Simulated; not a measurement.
# F_i in LiTaF₆: formation energy and charge states

An F interstitial, placed in a void with 6 neighbours (F_i) in LiTaF₆ (R3̄), in a supercell of 64 atoms, by LDA. Formation energies are given with chemical potentials of the pure elements. For F this is the F-rich limit, where the defect costs the least; other conditions shift all charge states alike. The solid line is the lowest formation energy, dotted lines continue each charge state, and the slope is the charge.

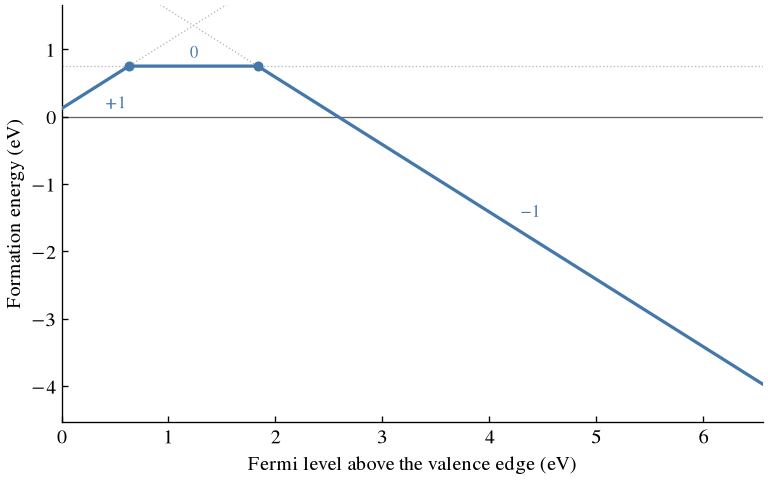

From the valence edge to the conduction edge the lowest charge state goes +1 → 0 → −1. The transition levels are ε(+1/0) = 0.63 eV and ε(0/−1) = 1.83 eV above the valence edge. The formation energy is negative above about 2.6 eV; the crystal would take up the defect until the Fermi level leaves that range.

Charge states from +1 to −1 were run. Only this site was run; in some charge states another one may be lower. Charged states carry corrections for the periodic images and the potential's zero, of up to 0.36 eV. LDA gives a gap of 6.56 eV, probably less than the measured one, and it can misplace deep levels by an eV or more. The host's structure is taken as given; whether LiTaF₆ has it at room conditions isn't tested.

Values given without a source come from calculations.

Measured cost of this study's runs, whether or not they are used above, all on 4 threads of Arm Neoverse V2, shared host:

| run | level | formula | atoms | charge | k-mesh | cutoff | wall time |
| --- | --- | --- | --- | --- | --- | --- | --- |
| cell relaxation | LDA | LiTaF6 | 8 | 0 | 7×7×7 | 420 eV | 37 s |
| DFPT phonons | LDA | LiTaF6 | 8 | 0 | 6×6×6 | 420 eV | 2.2 min |
| relaxation of atoms | LDA | Li8Ta8F49 | 65 | -1 | 1×1×1 | 420 eV | 84 s |
| relaxation of atoms | LDA, spin-polarised | Li8Ta8F49 | 65 | 0 | 1×1×1 | 420 eV | 13 min |
| relaxation of atoms | LDA | Li8Ta8F49 | 65 | +1 | 1×1×1 | 420 eV | 3.3 min |
| relaxation of atoms and bands | LDA | LiTaF6 | 8 | 0 | 2×2×2 | 420 eV | 6.4 s |
| SCF | LDA | Li8Ta8F49 | 65 | -1 | 2×2×2 | 420 eV | 70 s |
| SCF and fields at the nuclei | LDA, spin-polarised | Li8Ta8F49 | 65 | 0 | 2×2×2 | 420 eV | 4.1 min |
| SCF | LDA | Li8Ta8F49 | 65 | +1 | 2×2×2 | 420 eV | 87 s |
| SCF and bands | LDA | LiTaF6 | 8 | 0 | 4×4×4 | 420 eV | 6.7 s |
| place-levels (post-processing) | LDA | Li8Ta8F49 | 65 | 0 | – | – | 0.16 s |

Each time is that of one step. Some steps read the files of earlier runs, which need not all be listed here.
